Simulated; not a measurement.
# GaAs: biaxial against axial strain, part 2 of 2

The task, for GaAs: strain the cell in the xy plane and along z independently.

DFT PBE, scalar-relativistic, plane waves, PAW.

### Step 12. p = 0.030, q = 0.000

input.yaml

```yaml
crystal:
  lattice:
    - [2.75531489, 0.0, 0.0]
    - [0.0, 5.42756234, 0.0]
    - [0.0, 0.0, 2.8221]
  atoms:
    - { symbol: Ga, position: [0.0, 0.5, 0.649387] }
    - { symbol: As, position: [0.0, 0.0, 0.000613] }
basis:
  ecutwfc: 420
kpoints:
  mp_grid: { grid: [18, 10, 16] }
hamiltonian:
  xc: pbe
scf:
  occupations: { method: gaussian, width: 0.15 }
output:
  forces: true
  stress: true
  eigenvalues: true
  write_density: true
  write_potential: true
  elf: true
  volumetric_format: npy
```

The run is started by

```
> dft run input.yaml --threads 1 --pin off --max-ram 2560MiB --backend cpu --events-out ev --progress --plain --runs-dir out
```

Log:

```text
Warning: RAYON_NUM_THREADS=1 ignored (pool sized by the plan → 1); use --threads N
Engine: dft, x86_64-unknown-linux-gnu
Pseudopotentials: kind: paw
Pseudopotential: Ga, paw, valence charge 13, recommended cutoff 420 eV (normal), Ga.paw
Pseudopotential: As, paw, valence charge 15, recommended cutoff 420 eV (normal), As.paw
Functional definition: PBE
  parameter kappa = 0.804
  parameter beta = 0.06672455060314922
  exchange = pbe_x(kappa = kappa, mu = beta*pi^2/3)
  correlation = pbe_c(beta = beta)
Crystal: 2 atoms, lattice volume = 42.203 Å³
Basis set: ecut = 420 eV, 823 PW (Γ), exchange–correlation on 40×80×40 points (8 copies of the dense FFT grid, shifted against one another)
Bands: 18, of which v1, the nominal top of the filled ones, is band 14 counted from 1 (13 counted from 0)
Symmetry: 4 space group operations
Space group: Pmm2 (ITA 25), of the structure as read, at distance tolerance 3.5e-5 Å
k-points: 540 of 2880 (time reversal used)
Non-local potential: Ga, projectors of the file, l = 0: 2, l = 1: 2, l = 2: 3, l = 3: 1
Non-local potential: As, projectors of the file, l = 0: 2, l = 1: 2, l = 2: 3, l = 3: 1
PAW form: soft (Blöchl's): semilocal exchange-correlation on the pseudo side does not see the compensation charge
PAW one-centre angular grid: Ga, 590 points (default); XC on 64 Gauss nodes
PAW one-centre angular grid: As, 590 points (default); XC on 64 Gauss nodes
Initial density: superposition of atomic densities (neutral atoms: chi_scale 0, normalization atom), corrected by the library's trained network
Initial wavefunctions: pseudopotential atomic-orbital guess
Functional: x = pbe(κ = 0.804, μ = 0.2195149727645171), c = pbe(β = 0.06672455060314922)
SCF iter   1: F=—  HF=-8638.940224 eV  |F-HF|=—  |Δ(HF+E_count)|=         —  Δρ=1.26e-3  dr2=1.24e-3  ethr=1.77e-3  ⟨swp⟩=5.0  Hψ=41280  notcnv=0
preconditioner: auto → Kerker (q_TF=auto, 2.548 Å⁻¹)  [metal: Δε(μ)=0.003 eV  Ē_g=14.792 eV  σ=0.150 eV  W_gap=0.01  n_scr=12 (ndim 8)  ℏωp=24.3 eV  f_vac=0.000  D(μ)=1.08/eV (n_scr^D=2)]
SCF iter   2: F=—  HF=-8638.939804 eV  |F-HF|=—  |Δ(HF+E_count)|=   4.19e-4  Δρ=8.44e-4  dr2=5.20e-4  ethr=4.44e-6  ⟨swp⟩=1.8  Hψ=15336  notcnv=0
SCF iter   3: F=—  HF=-8638.939834 eV  |F-HF|=—  |Δ(HF+E_count)|=   3.00e-5  Δρ=4.85e-4  dr2=6.72e-5  ethr=1.86e-6  ⟨swp⟩=2.1  Hψ=14733  notcnv=0
SCF iter   4: F=—  HF=-8638.939757 eV  |F-HF|=—  |Δ(HF+E_count)|=   7.71e-5  Δρ=1.89e-4  dr2=1.03e-5  ethr=2.40e-7  ⟨swp⟩=2.0  Hψ=16646  notcnv=0
SCF iter   5: F=—  HF=-8638.939759 eV  |F-HF|=—  |Δ(HF+E_count)|=   1.68e-6  Δρ=4.82e-5  dr2=1.81e-6  ethr=3.69e-8  ⟨swp⟩=2.0  Hψ=17218  notcnv=0
SCF iter   6: F=—  HF=-8638.939758 eV  |F-HF|=—  |Δ(HF+E_count)|=   9.73e-7  Δρ=4.07e-5  dr2=4.88e-7  ethr=6.45e-9  ⟨swp⟩=2.0  Hψ=17102  notcnv=0
SCF iter   7: F=-8638.939757 eV  HF=-8638.939757 eV  |F-HF|=4.82e-8  |Δ(HF+E_count)|=   2.15e-7  Δρ=1.89e-5  dr2=9.31e-8  ethr=3.57e-10  ⟨swp⟩=6.4  Hψ=57683  notcnv=0
the search or the solves at the SCF's close seem to have found levels that the self-consistency loop had missed (the run counts 1). By its estimate they hold under 1e-12 electrons; where the run keeps them, the occupations were computed again with them
SCF 1 converged in 7 iterations: F = -8638.939757 eV  dr2 = 9.31e-8
SCF converged after 7 iterations
Free energy (F): -8638.939757 eV
Harris-Foulkes:  -8638.939757 eV  (|F-HF|=4.82e-8)
Internal energy: -8638.927553 eV  (E = F + TS)
E sigma→0 (E₀):  -8638.933655 eV
Entropy (-TS):   -0.012204 eV (-6.102 meV/atom)
Fermi energy:    9.349538 eV
--- Per-component energies (eV) ---
  E_band       = -285.444631
  E_kinetic    = 215.342597
  E_local      = -3496.048201  (includes V_loc(G=0)·N_el)
  E_nonlocal   = -248.519668
  E_hartree    = 1776.456697
  E_xc         = -147.660979
  E_vxc        = -136.093594  (∫ρ·V_xc dr)
  E_paw        = -3820.303030  (= ΣΔE_a)
  E_vpaw       = -173.052283  (= ΣTr[D̂ρ^β])
  E_aug_tail   = -0.000099  (compensation charges beyond the density's cutoff)
  E_ewald      = -2918.194870
  E_smearing   = -0.012204  (= −TS)
  E_closure    = -0.000000  (closes the sum)
  Σ components = -8638.939757   (vs F -8638.939757, Δ=0.00e0)
--- Forces (eV/Å), atoms counted from 1 ---
  atom   1  Ga     0.00000000     0.00000000     0.08702653
  atom   2  As     0.00000000     0.00000000    -0.08702816
  max |Σ_I F_I| component: 1.63e-6 eV/Å
--- Stress (GPa, compression-positive) ---
       -2.835718       0.000000       0.000000
        0.000000      -2.883618       0.000000
        0.000000       0.000000      -3.791360
  P = ⅓ Tr σ = -3.1702 GPa (-31.702 kbar)
--- Band table (eV; the first three rows and the last of 540) ---
  k-point 0: bands = ["-26.5468", "-26.4715", "-26.4622", "-26.4510", "-26.4356", "-5.6509", "-5.5498", "-5.3272", "-5.2863", "-5.2311", "-3.9482", "1.7656", "4.2382", "13.5076", "14.2608", "15.7844", "17.5577", "19.0557"]
  k-point 1: bands = ["-26.5450", "-26.4721", "-26.4616", "-26.4518", "-26.4355", "-5.6435", "-5.5433", "-5.3333", "-5.2858", "-5.2350", "-3.8833", "1.8318", "4.3115", "12.6756", "14.3169", "15.7619", "17.5549", "19.0817"]
  k-point 2: bands = ["-26.5401", "-26.4739", "-26.4597", "-26.4539", "-26.4354", "-5.6250", "-5.5226", "-5.3508", "-5.2845", "-5.2460", "-3.6893", "2.0300", "4.5295", "11.0611", "14.4817", "15.6350", "16.2348", "19.4809"]
  k-point 539: bands = ["-26.5141", "-26.4677", "-26.4578", "-26.4447", "-26.4195", "-5.5345", "-5.4538", "-5.4316", "-5.3091", "-5.1138", "2.1390", "6.2923", "6.3239", "7.9358", "9.3103", "9.8258", "13.0420", "14.0534"]
```

It took 56 s on 1 thread of AMD EPYC (Zen 3), shared host; peak memory 0.69 GiB.

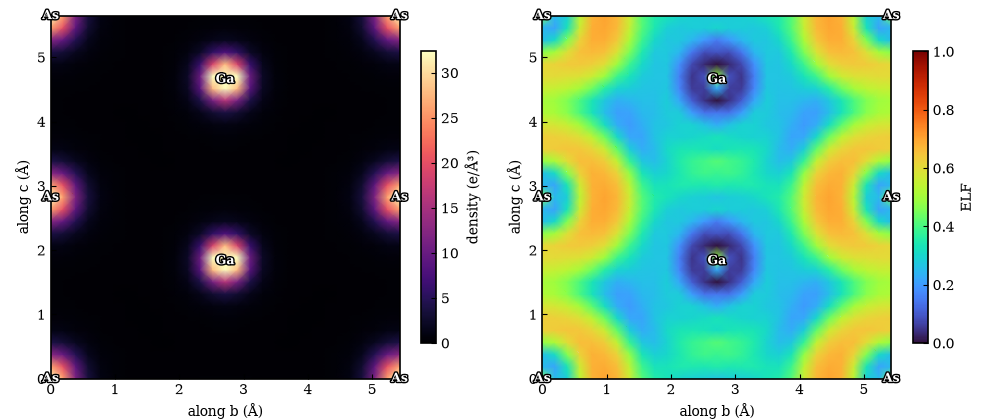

Density (left) and ELF (right) in a lattice plane of the grid's cell (edges 5.43 and 2.82 Å, at 0.000 of the third edge), which holds Ga and As. Only atoms in the plane are labelled; the density scale stops at 32.37 e/Å³. Both are smooth fields of the valence electrons: close to the nuclei they are not physical.

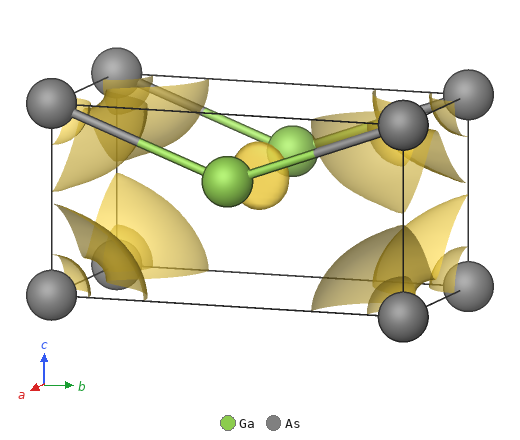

Surface of ELF = 0.51, drawn in one cell.

Outside the cores ELF peaks at 0.70 on the As–Ga line, 1.0 Å from As; 0.57 on the Ga–Ga line, 1.4 Å from Ga.

### Step 13. Point p = 0.030, q = 0.030

input.yaml, as its differences from that of step 12:

```diff
@@ -4,3 +4,3 @@
     - [0.0, 5.42756234, 0.0]
-    - [0.0, 0.0, 2.8221]
+    - [0.0, 0.0, 2.906763]
   atoms:
@@ -20,5 +20 @@
   eigenvalues: true
-  write_density: true
-  write_potential: true
-  elf: true
-  volumetric_format: npy
```

The run is started by

```
> dft run input.yaml --threads 1 --pin off --max-ram 2560MiB --backend cpu --events-out ev --progress --plain --runs-dir out
```

Log, shortened:

```text
Warning: RAYON_NUM_THREADS=1 ignored (pool sized by the plan → 1); use --threads N
[...]
[... 4 set-up lines as earlier in the session ...]
[...]
Crystal: 2 atoms, lattice volume = 43.470 Å³
[...]
  atom   2  As     0.00000000     0.00000000    -0.06986331
[...]
--- Stress (GPa, compression-positive) ---
       -4.340837       0.000000       0.000000
        0.000000      -4.062259       0.000000
        0.000000       0.000000      -5.083823
  P = ⅓ Tr σ = -4.4956 GPa (-44.956 kbar)
--- Band table (eV; the first three rows and the last of 540) ---
  k-point 0: bands = ["-26.9300", "-26.8631", "-26.8484", "-26.8386", "-26.8292", "-6.0271", "-5.9215", "-5.7379", "-5.6794", "-5.6414", "-4.1270", "1.5509", "4.0373", "12.4370", "14.0408", "15.3988", "16.4298", "18.6445"]
[...]
```

It took 43 s on 1 thread of AMD EPYC (Zen 3), shared host; peak memory 0.71 GiB.

### Step 14. At p = -0.030, q = -0.015

input.yaml, as its differences from that of step 13:

```diff
@@ -2,5 +2,5 @@
   lattice:
-    - [2.75531489, 0.0, 0.0]
-    - [0.0, 5.42756234, 0.0]
-    - [0.0, 0.0, 2.906763]
+    - [2.59481111, 0.0, 0.0]
+    - [0.0, 5.11139366, 0.0]
+    - [0.0, 0.0, 2.7797685]
   atoms:
@@ -20 +20,5 @@
   eigenvalues: true
+  write_density: true
+  write_potential: true
+  elf: true
+  volumetric_format: npy
```

The run is started by

```
> dft run input.yaml --threads 1 --pin off --max-ram 2560MiB --backend cpu --events-out ev --progress --plain --runs-dir out
```

Log, shortened:

```text
[...]
SCF converged after 7 iterations
Free energy (F): -8638.912003 eV
[...]
E sigma→0 (E₀):  -8638.905775 eV
Entropy (-TS):   -0.012454 eV (-6.227 meV/atom)
Fermi energy:    11.313823 eV
[...]
--- Forces (eV/Å), atoms counted from 1 ---
  atom   1  Ga     0.00000000    -0.00000000    -0.00679453
  atom   2  As     0.00000000     0.00000000     0.00680038
[...]
--- Stress (GPa, compression-positive) ---
        7.310966       0.000000       0.000000
        0.000000       4.480868       0.000000
        0.000000       0.000000       4.943826
  P = ⅓ Tr σ = 5.5786 GPa (55.786 kbar)
--- Band table (eV; the first three rows and the last of 540) ---
  k-point 0: bands = ["-24.7026", "-24.5960", "-24.5818", "-24.5677", "-24.5554", "-3.8026", "-3.7035", "-3.3778", "-3.2766", "-3.2186", "-2.8941", "3.5379", "5.4276", "15.1694", "17.6036", "18.9741", "19.1089", "21.7495"]
[...]
```

Run time: 57 s. Hardware: 1 thread of AMD EPYC (Zen 3), shared host; peak memory 0.65 GiB.

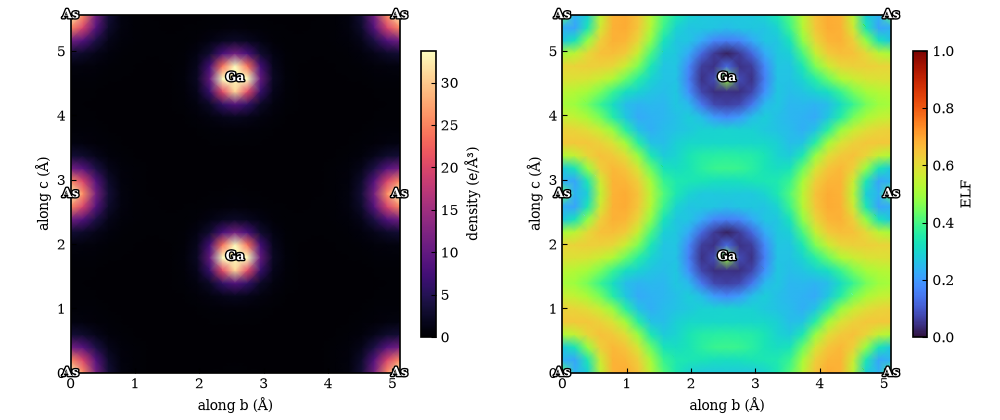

Density (left) and ELF (right) in a lattice plane of the grid's cell (edges 5.11 and 2.78 Å, at 0.000 of the third edge), which holds Ga and As. Only atoms in the plane are labelled; the density scale stops at 33.75 e/Å³. Both are smooth fields of the valence electrons: close to the nuclei they are not physical.

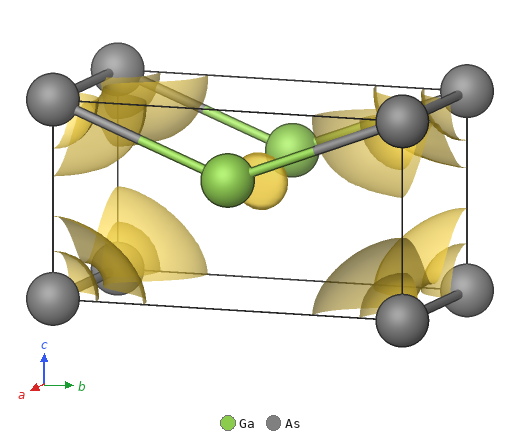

Surface of ELF = 0.57, drawn in one cell.

Maxima of ELF outside the ion cores: 0.69 on the As–Ga line, 1.0 Å from As; 0.63 in the shell around As, 0.8 Å from As; 0.58 on the Ga–Ga line, 1.3 Å from Ga.

### Step 15. Variant: pseudopotentials.kind nc, preconditioner kerker, ecutwfc left out

input.yaml

```yaml
crystal:
  lattice:
    - [2.59481111, 0.0, 0.0]
    - [0.0, 5.11139366, 0.0]
    - [0.0, 0.0, 2.7797685]
  atoms:
    - { symbol: Ga, position: [0.0, 0.5, 0.649387] }
    - { symbol: As, position: [0.0, 0.0, 0.000613] }
kpoints:
  mp_grid: { grid: [18, 10, 16] }
hamiltonian:
  xc: pbe
  pseudopotentials: { kind: nc }
scf:
  occupations: { method: gaussian, width: 0.15 }
  mixing: { preconditioner: kerker }
output:
  forces: true
  eigenvalues: true
  stress: true
```

The run is started by

```
> dft run input.yaml --threads 1 --pin off --max-ram 2560MiB --backend cpu --events-out ev --progress --plain --runs-dir out
```

Log, shortened:

```text
Warning: RAYON_NUM_THREADS=1 ignored (pool sized by the plan → 1); use --threads N
[...]
Pseudopotentials: kind: nc
Pseudopotential: Ga, nc, valence charge 13, recommended cutoff 1088.45545 eV (normal), Ga.nc.paw
Pseudopotential: As, nc, valence charge 15, recommended cutoff 1142.878222 eV (normal), As.nc.paw
[... 1 set-up line as earlier in the session ...]
[...]
Crystal: 2 atoms, lattice volume = 36.868 Å³
[...]
  atom   2  As     0.00000000     0.00000000     0.00855084
[...]
--- Stress (GPa, compression-positive) ---
        7.368756       0.000000       0.000000
        0.000000       4.512534       0.000000
        0.000000       0.000000       4.963062
  P = ⅓ Tr σ = 5.6148 GPa (56.148 kbar)
--- Band table (eV; the first three rows and the last of 540) ---
  k-point 0: bands = ["-24.0047", "-23.8939", "-23.8874", "-23.8667", "-23.8601", "-3.0844", "-2.9545", "-2.6295", "-2.5508", "-2.4985", "-2.1406", "4.2903", "6.1808", "15.9193", "18.3500", "19.7235", "19.8662", "22.5084"]
[...]
```

Wall time 2.5 min (1 thread of AMD EPYC (Zen 3), shared host); peak memory 1.2 GiB.

| run | ending | energy change | pressure (GPa) | gap (eV) | force (eV/Å) | cycles | time |
| --- | --- | --- | --- | --- | --- | --- | --- |
| step 14 | converged | - | 5.6 | 0.00 | 0.01 | 7 | 57 s |
| variant | converged | not comparable | 5.6 | 0.00 | 0.01 | 7 | 2.5 min |

After a change of potentials the difference of the totals has no physical meaning; pressure, gap, moments and forces, where computed, barely move.

### Step 16. Point p = -0.030, q = 0.015

input.yaml, as its differences from that of step 14:

```diff
@@ -4,3 +4,3 @@
     - [0.0, 5.11139366, 0.0]
-    - [0.0, 0.0, 2.7797685]
+    - [0.0, 0.0, 2.8644315]
   atoms:
@@ -20,5 +20 @@
   eigenvalues: true
-  write_density: true
-  write_potential: true
-  elf: true
-  volumetric_format: npy
```

The run is started by

```
> dft run input.yaml --threads 1 --pin off --max-ram 2560MiB --backend cpu --events-out ev --progress --plain --runs-dir out
```

Log, shortened:

```text
Warning: RAYON_NUM_THREADS=1 ignored (pool sized by the plan → 1); use --threads N
[...]
[... 4 set-up lines as earlier in the session ...]
[...]
Crystal: 2 atoms, lattice volume = 37.991 Å³
[...]
  atom   2  As     0.00000000     0.00000000     0.03065368
[...]
--- Stress (GPa, compression-positive) ---
        5.296381      -0.000000       0.000000
       -0.000000       2.576514      -0.000000
        0.000000      -0.000000       1.505298
  P = ⅓ Tr σ = 3.1261 GPa (31.261 kbar)
--- Band table (eV; the first three rows and the last of 540) ---
  k-point 0: bands = ["-25.1694", "-25.0590", "-25.0560", "-25.0385", "-25.0276", "-4.2141", "-4.0903", "-3.8297", "-3.7054", "-3.6640", "-3.1413", "3.2874", "5.1876", "13.9810", "17.3322", "17.9050", "18.4602", "20.9778"]
[...]
```

Wall time 44 s (1 thread of AMD EPYC (Zen 3), shared host); peak memory 0.67 GiB.

### Step 17. At p = -0.015, q = -0.030

input.yaml, as its differences from that of step 16:

```diff
@@ -2,5 +2,5 @@
   lattice:
-    - [2.59481111, 0.0, 0.0]
-    - [0.0, 5.11139366, 0.0]
-    - [0.0, 0.0, 2.8644315]
+    - [2.634937055, 0.0, 0.0]
+    - [0.0, 5.19043583, 0.0]
+    - [0.0, 0.0, 2.737437]
   atoms:
@@ -20 +20,5 @@
   eigenvalues: true
+  write_density: true
+  write_potential: true
+  elf: true
+  volumetric_format: npy
```

The run is started by

```
> dft run input.yaml --threads 1 --pin off --max-ram 2560MiB --backend cpu --events-out ev --progress --plain --runs-dir out
```

Log, shortened:

```text
Warning: RAYON_NUM_THREADS=1 ignored (pool sized by the plan → 1); use --threads N
[...]
[... 4 set-up lines as earlier in the session ...]
[...]
Crystal: 2 atoms, lattice volume = 37.438 Å³
[...]
  atom   2  As     0.00000000     0.00000000    -0.04488697
[...]
--- Stress (GPa, compression-positive) ---
        5.721325       0.000000       0.000000
        0.000000       3.331829       0.000000
        0.000000       0.000000       4.037012
  P = ⅓ Tr σ = 4.3634 GPa (43.634 kbar)
--- Band table (eV; the first three rows and the last of 540) ---
  k-point 0: bands = ["-24.8983", "-24.7998", "-24.7853", "-24.7726", "-24.7557", "-4.0303", "-3.9417", "-3.6090", "-3.5413", "-3.4719", "-3.0364", "3.2105", "5.2567", "15.5239", "16.8665", "18.4046", "19.4826", "21.3592"]
[...]
```

It took 65 s on 1 thread of AMD EPYC (Zen 3), shared host; peak memory 0.65 GiB.

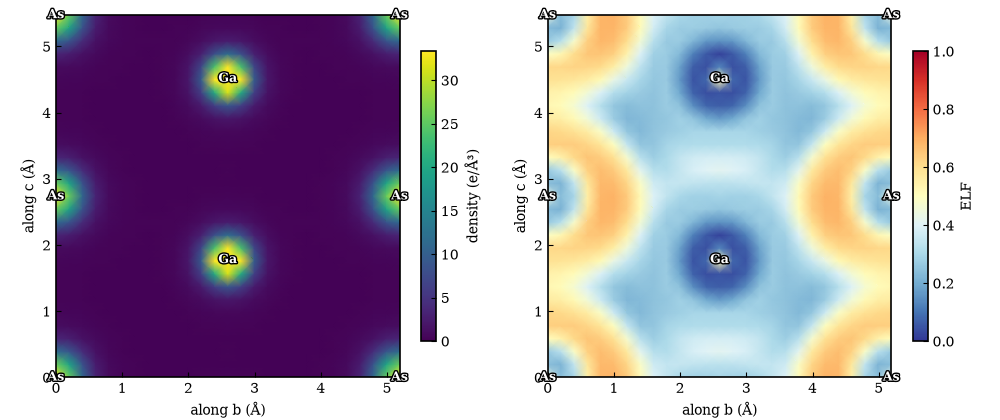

Density (left) and ELF (right) in a lattice plane of the grid's cell (edges 5.19 and 2.74 Å, at 0.000 of the third edge), which holds Ga and As. Only atoms in the plane are labelled; the density scale stops at 33.34 e/Å³. Both are smooth fields of the valence electrons: close to the nuclei they are not physical.

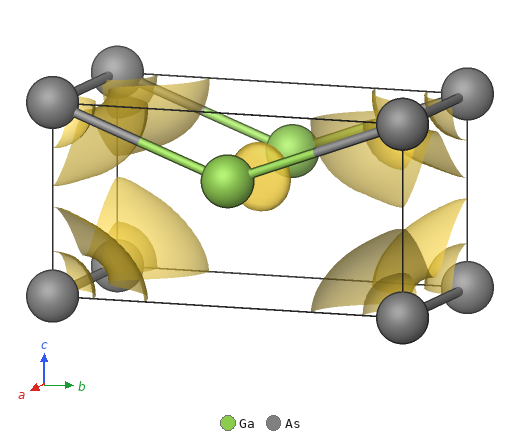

Surface of ELF = 0.54, drawn in one cell.

The highest ELF values outside the cores: 0.69 on the As–Ga line, 1.0 Å from As; 0.60 on the Ga–Ga line, 1.3 Å from Ga.

### Step 18. Results of the scan

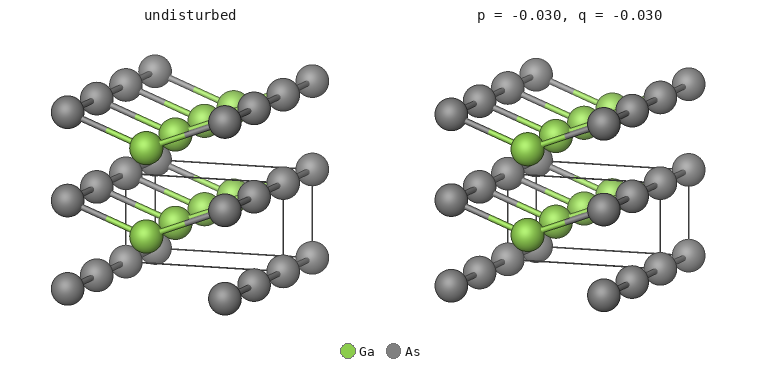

The undisturbed cell and the costliest point of the scan, at one scale, with neighbouring cells.

Energy above the undisturbed cell in meV/atom; points alike by symmetry are filled in, and a dash was not computed:

| p \ q | -0.030 | -0.015 | 0.000 | 0.015 | 0.030 |
| --- | --- | --- | --- | --- | --- |
| -0.030 | 34.6 | 24.5 | 17.2 | 13.1 | 12.0 |
| -0.015 | 14.0 | – | – | – | – |
| 0.000 | 1.9 | – | 0.0 | – | 6.0 |
| 0.015 | – | – | – | – | – |
| 0.030 | 1.3 | – | 10.6 | – | 28.4 |

Pressure in GPa:

```
 p \ q  -0.030  -0.015  0.000  0.015  0.030
-0.030     7.0     5.6    4.3    3.1    2.1
-0.015     4.4       –      –      –      –
 0.000     2.1       –    0.0      –   -1.8
 0.015       –       –      –      –      –
 0.030    -1.4       –   -3.2      –   -4.5
```

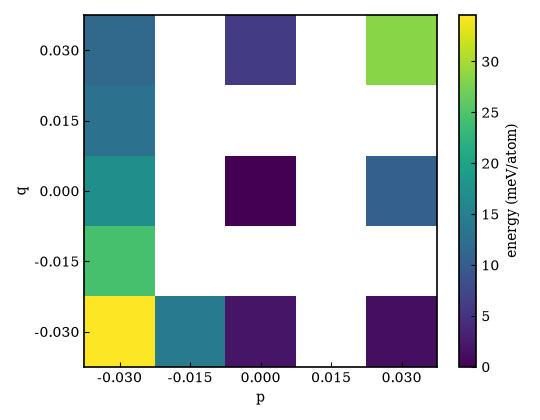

The energy map; blank cells were not computed.

### Step 19. Results

This closing draws on all 2 parts.

| quantity | value |
| --- | --- |
| highest point | 34.6 meV/atom at (p, q) = (-0.030, -0.030) |
| lowest point away from the origin | 1.3 meV/atom at (0.030, -0.030) |
| step 5, run with xc pbesol, mixing.algorithm msr1, mixing.beta 0.7, mixing.ndim 16, ecutwfc left out (against step 4) | converged; the pressure goes from 7.0 to 2.9 GPa |
| step 7, run with accuracy medium, ecutwfc left out (against step 6) | 0.0 meV/atom |
| step 15, run with pseudopotentials.kind nc, preconditioner kerker, ecutwfc left out (against step 14) | converged |

**Reading.** The undisturbed cell is the lowest computed point. At |p| = |q| = 0.030, points where p and q have the same sign cost 31.5 meV/atom on average, those of opposite sign 6.6: stretching in the plane is cheaper with a contraction along z.
